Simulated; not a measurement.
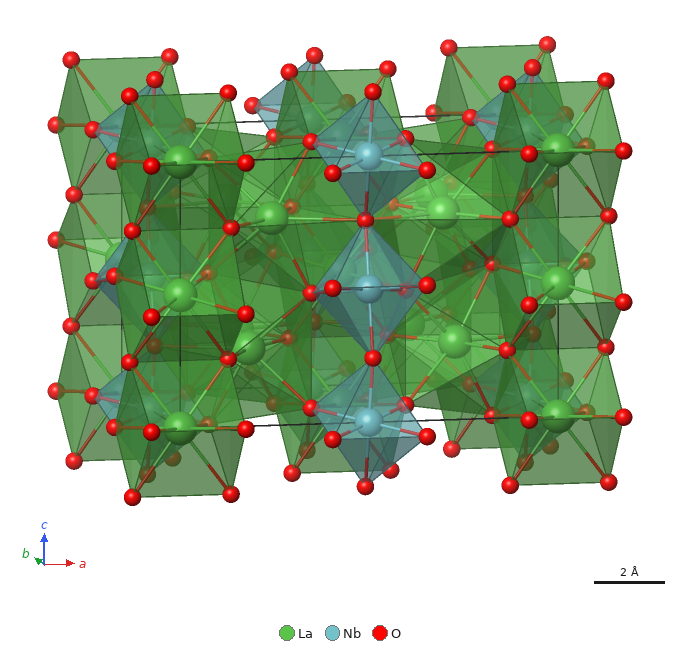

*The input geometry (polyhedral view of the cell 2 times as large as that of the calculation, set on its symmetry axes, seen slightly off an axis; polyhedra are completed across the faces of the cell).*

# La3NbO7: field-gradient calculation (part 1 of 2)

The run: field-gradient calculation of La3NbO7 (Cmcm, 22 atoms in the cell). Method and program: DFT, r2SCAN, plane-wave PAW, default files, scalar-relativistic, no spin polarisation.

It belongs to a series of runs on one base structure; here: functional r2SCAN at the relaxed positions. Figures and captions count atoms from 1; the log counts them from 0 in places.

### The input
```yaml
crystal:
  lattice:
    - [5.5835, -3.8145, 0.0]
    - [5.5835, 3.8145, 0.0]
    - [0.0, 0.0, 7.753]
  atoms:
    - { symbol: La, position: [0.0, 0.0, 0.0] }
    - { symbol: La, position: [0.0, 0.0, 0.5] }
    - { symbol: La, position: [0.9291292354, 0.5240248253, 0.25] }
    - { symbol: La, position: [0.0708707646, 0.4759751747, 0.75] }
    - { symbol: La, position: [0.5240248253, 0.9291292354, 0.75] }
    - { symbol: La, position: [0.4759751747, 0.0708707646, 0.25] }
    - { symbol: Nb, position: [0.5, 0.5, 0.0] }
    - { symbol: Nb, position: [0.5, 0.5, 0.5] }
    - { symbol: O, position: [0.8100298442, 0.4397518517, -0.0339438878] }
    - { symbol: O, position: [0.1899701558, 0.5602481483, 0.4660561122] }
    - { symbol: O, position: [0.4397518517, 0.8100298442, 1.0339438878] }
    - { symbol: O, position: [0.5602481483, 0.1899701558, 0.5339438878] }
    - { symbol: O, position: [0.1899701558, 0.5602481483, 1.0339438878] }
    - { symbol: O, position: [0.8100298442, 0.4397518517, 0.5339438878] }
    - { symbol: O, position: [0.5602481483, 0.1899701558, -0.0339438878] }
    - { symbol: O, position: [0.4397518517, 0.8100298442, 0.4660561122] }
    - { symbol: O, position: [0.5646085213, 0.4353914787, 0.25] }
    - { symbol: O, position: [0.4353914787, 0.5646085213, 0.75] }
    - { symbol: O, position: [0.1062105268, 0.1546290558, 0.25] }
    - { symbol: O, position: [0.8937894732, 0.8453709442, 0.75] }
    - { symbol: O, position: [0.1546290558, 0.1062105268, 0.75] }
    - { symbol: O, position: [0.8453709442, 0.8937894732, 0.25] }
kpoints:
  mp_grid: { grid: [4, 4, 3] }
scf:
  occupations: { method: fermi_dirac, width: 0.01 }
hamiltonian:
  xc: r2scan
  pseudopotentials: { kind: paw }
output:
  forces: true
  stress: true
  populations: true
  efg:
    quadrupole_moments_barn: { La: 0.206, Nb: -0.32, O: -0.02558 }
    contact_densities: true
```

Machine: 4 threads of Arm Neoverse V2, 24 GiB of memory available, shared host.

Launched with:
```bash
dft run input.yaml --threads 4 --pin off --max-ram 8192MiB --backend cpu --events-out ev --progress --plain --runs-dir out
```

### The program's output
```
La: projections on atomic orbitals take those of the free atom [Kr 4d10] 4f0 5s2 5p6 5d1 6s2, of charge +0.00 (hamiltonian.pseudopotentials.projection_atoms); the dataset's partial waves leave at most 1.9e-5 of an orbital's norm unspanned inside its sphere
Nb, La: output.efg is read without spin–orbit coupling, which moves field gradients at and beside such atoms by some per cent and up to a factor of two; PAW files take it under magnetization.noncollinear and magnetization.spin_orbit
Engine: dft, aarch64-unknown-linux-gnu
Pseudopotentials: kind: paw
Pseudopotential: La, paw, valence charge 11, recommended cutoff 500 eV (meta_gga), La.paw
Pseudopotential: Nb, paw, valence charge 13, recommended cutoff 500 eV (meta_gga), Nb.paw
Pseudopotential: O, paw, valence charge 6, recommended cutoff 500 eV (meta_gga), O.paw
Functional definition: r2SCAN
  parameter k0 = 0.174
  parameter k1 = 0.065
  parameter a1 = 4.9479
  exchange = r2scan_x(k0 = k0, k1 = k1, a1 = a1)
  correlation = r2scan_c
Crystal: 22 atoms, lattice volume = 330.251 Å³
Basis set: ecut = 500 eV, 8397 PW (Γ), exchange–correlation on 200×200×240 points (64 copies of the dense FFT grid, shifted against one another)
Bands: 110, of which v1, the nominal top of the filled ones, is band 88 counted from 1 (87 counted from 0)
Symmetry: 8 space group operations
Space group: Cmcm (ITA 63), of the structure as read, at distance tolerance 6.9e-5 Å
k-points: 14 of 48
Non-local potential: La, projectors of the file, l = 0: 3, l = 1: 2, l = 2: 2, l = 3: 3
Non-local potential: Nb, projectors of the file, l = 0: 3, l = 1: 2, l = 2: 2, l = 3: 1
Non-local potential: O, projectors of the file, l = 0: 2, l = 1: 2, l = 2: 1
PAW form: soft (Blöchl's): semilocal exchange-correlation on the pseudo side does not see the compensation charge
PAW frozen core: La, regenerated for the run's functional (the file was generated under x = pbe(κ = 0.804, μ = 0.2195149727645171), c = pbe(β = 0.06672455060314922))
PAW frozen core: Nb, regenerated for the run's functional (the file was generated under x = pbe(κ = 0.804, μ = 0.2195149727645171), c = pbe(β = 0.06672455060314922))
PAW frozen core: O, regenerated for the run's functional (the file was generated under x = pbe(κ = 0.804, μ = 0.2195149727645171), c = pbe(β = 0.06672455060314922))
PAW one-centre angular grid: La, 974 points (default); XC on 160 Gauss nodes
PAW one-centre angular grid: Nb, 590 points (default); XC on 160 Gauss nodes
PAW one-centre angular grid: O, 302 points (default); XC on 160 Gauss nodes
Initial density: superposition of atomic densities (neutral atoms: chi_scale 0, normalization atom), corrected by the library's trained network
Initial wavefunctions: pseudopotential atomic-orbital guess
Functional: x = r2scan, c = r2scan; τ floored in thin density (d = 2e-4 eV/Å³)
SCF iter   1: F=—  HF=-54717.364385 eV  |F-HF|=—  |Δ(HF+E_count)|=         —  Δρ=1.47e-2  dr2=9.71e-1  dr2_τ=1.08e0  ethr=1.77e-3  ⟨swp⟩=6.4  Hψ=6141  notcnv=0  defer=87
preconditioner: auto → Resta (q_TF=auto, 2.457 Å⁻¹)  ε∞=4.6  [insulator: Δε(μ)=3.638 eV  Ē_g=13.183 eV  σ=0.010 eV  W_gap=1.00  n_scr=76 (ndim 8)  ℏωp=24.9 eV  f_vac=0.021  D(μ)=0.00/eV (n_scr^D=0)  ε∞_Penn≈4.6]
SCF iter   2: F=—  HF=-54717.731549 eV  |F-HF|=—  |Δ(HF+E_count)|=   3.67e-1  Δρ=6.92e-3  dr2=7.60e-2  dr2_τ=4.48e-2  ethr=5.52e-4  ⟨swp⟩=3.0  Hψ=2968  notcnv=0  defer=227
SCF iter   3: F=—  HF=-54717.720628 eV  |F-HF|=—  |Δ(HF+E_count)|=   1.09e-2  Δρ=2.82e-3  dr2=2.07e-2  dr2_τ=1.60e-3  ethr=4.32e-5  ⟨swp⟩=3.0  Hψ=2500  notcnv=0  defer=227
SCF iter   4: F=—  HF=-54717.717252 eV  |F-HF|=—  |Δ(HF+E_count)|=   3.38e-3  Δρ=8.50e-4  dr2=1.42e-3  dr2_τ=3.22e-4  ethr=1.17e-5  ⟨swp⟩=3.2  Hψ=2501  notcnv=0  defer=227
SCF iter   5: F=—  HF=-54717.717286 eV  |F-HF|=—  |Δ(HF+E_count)|=   3.38e-5  Δρ=2.90e-4  dr2=2.25e-4  dr2_τ=3.49e-5  ethr=8.09e-7  ⟨swp⟩=2.0  Hψ=2545  notcnv=0  defer=227
SCF iter   6: F=—  HF=-54717.717327 eV  |F-HF|=—  |Δ(HF+E_count)|=   4.14e-5  Δρ=1.06e-4  dr2=3.42e-5  dr2_τ=3.94e-6  ethr=1.28e-7  ⟨swp⟩=2.0  Hψ=2487  notcnv=0  defer=227
SCF iter   7: F=—  HF=-54717.717555 eV  |F-HF|=—  |Δ(HF+E_count)|=   2.28e-4  Δρ=2.35e-5  dr2=2.12e-6  dr2_τ=2.10e-7  ethr=1.94e-8  ⟨swp⟩=2.0  Hψ=2598  notcnv=0  defer=227
SCF iter   8: F=—  HF=-54717.717556 eV  |F-HF|=—  |Δ(HF+E_count)|=   1.04e-6  Δρ=1.18e-5  dr2=5.13e-7  dr2_τ=3.87e-8  ethr=1.21e-9  ⟨swp⟩=2.0  Hψ=2394  notcnv=0  defer=227
SCF iter   9: F=—  HF=-54717.717556 eV  |F-HF|=—  |Δ(HF+E_count)|=   1.47e-8  Δρ=7.49e-6  dr2=1.61e-7  dr2_τ=2.25e-8  ethr=2.91e-10  ⟨swp⟩=2.0  Hψ=2343  notcnv=0  defer=227
SCF iter  10: F=-54717.717556 eV  HF=-54717.717556 eV  |F-HF|=1.69e-9  |Δ(HF+E_count)|=   2.79e-8  Δρ=1.07e-6  dr2=3.63e-9  dr2_τ=3.98e-10  ethr=5.68e-11  ⟨swp⟩=16.6  Hψ=8538  notcnv=0
SCF 1 converged in 10 iterations: F = -54717.717556 eV  dr2 = 3.63e-9
  greatest PAW one-centre occupation: 1.001 electrons in one spin orbital (limit 2), on the Nb atom at site 7 (counted from 0), in its partial waves of l = 0
```

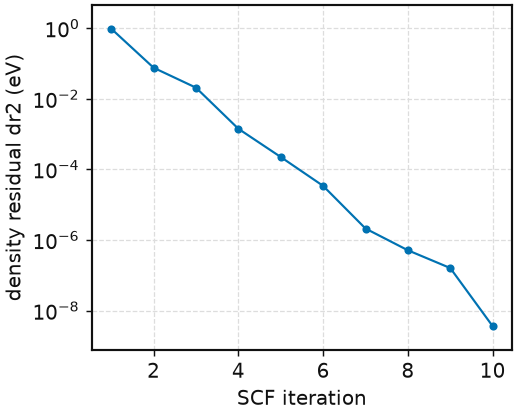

*Convergence of the self-consistent field: density residual dr2 against the SCF iteration.*

The residual falls at every step.

```
SCF converged after 10 iterations
Free energy (F): -54717.717556 eV
Harris-Foulkes:  -54717.717556 eV  (|F-HF|=1.69e-9)
Internal energy: -54717.717556 eV  (E = F + TS)
E sigma→0 (E₀):  -54717.717556 eV
Fermi energy:    10.779037 eV
--- Per-component energies (eV) ---
  E_band       = -493.774362
  E_kinetic    = 4412.053687
  E_local      = -8833.889480  (includes V_loc(G=0)·N_el)
  E_nonlocal   = 1457.849366
  E_hartree    = 3168.347344
  E_xc         = -2172.436552
  E_vxc        = -2932.899211  (∫ρ·V_xc dr)
  E_paw        = -41044.380534  (= ΣΔE_a)
  E_vpaw       = -1108.415823  (= ΣTr[D̂ρ^β])
  E_aug_tail   = 0.014150  (compensation charges beyond the density's cutoff)
  E_vtau       = 174.815689  (kinetic-family band-sum trace: ∫τ·v_τ [+ j·A + Jᵃ·Aᵃ] dr)
  E_ewald      = -11704.854578
  E_core_change = -0.420960  (= ΣΔE_core)
  E_smearing   = -0.000000  (= −TS)
  E_closure    = 0.000000  (closes the sum)
  Σ components = -54717.717556   (vs F -54717.717556, Δ=0.00e0)
--- Forces (eV/Å), atoms counted from 1 ---
  atom   1  La     0.00000000     0.00000000     0.00000000
  atom   2  La     0.00000000    -0.00000000    -0.00000000
  atom   3  La     0.00159277     0.03757751     0.00000000
  atom   4  La    -0.00159277    -0.03757751     0.00000000
  atom   5  La     0.00159277    -0.03757751     0.00000000
  atom   6  La    -0.00159277     0.03757751     0.00000000
  atom   7  Nb     0.00000000    -0.00000000     0.00000000
  atom   8  Nb     0.00000000    -0.00000000    -0.00000000
  atom   9  O     -0.16306374     0.15063930     0.02961002
  atom  10  O      0.16306374    -0.15063930     0.02961002
  atom  11  O     -0.16306374    -0.15063930    -0.02961002
  atom  12  O      0.16306374     0.15063930    -0.02961002
  atom  13  O      0.16306374    -0.15063930    -0.02961002
  atom  14  O     -0.16306374     0.15063930    -0.02961002
  atom  15  O      0.16306374     0.15063930     0.02961002
  atom  16  O     -0.16306374    -0.15063930     0.02961002
  atom  17  O     -0.00000000     0.01462150     0.00000000
  atom  18  O      0.00000000    -0.01462150     0.00000000
  atom  19  O      0.00125211     0.00784034     0.00000000
  atom  20  O     -0.00125211    -0.00784034     0.00000000
  atom  21  O      0.00125211    -0.00784034     0.00000000
  atom  22  O     -0.00125211     0.00784034     0.00000000
  max |Σ_I F_I| component: 3.12e-17 eV/Å
--- Stress (GPa, compression-positive) ---
       -0.152945       0.000000       0.000000
        0.000000      -1.456645      -0.000000
        0.000000      -0.000000       1.012520
  P = ⅓ Tr σ = -0.1990 GPa (-1.990 kbar)
```

The run behind this (22 atoms in its input) took 29 s (wall time) on 4 threads of Arm Neoverse V2. The machine was shared with other jobs. The program was a development build.
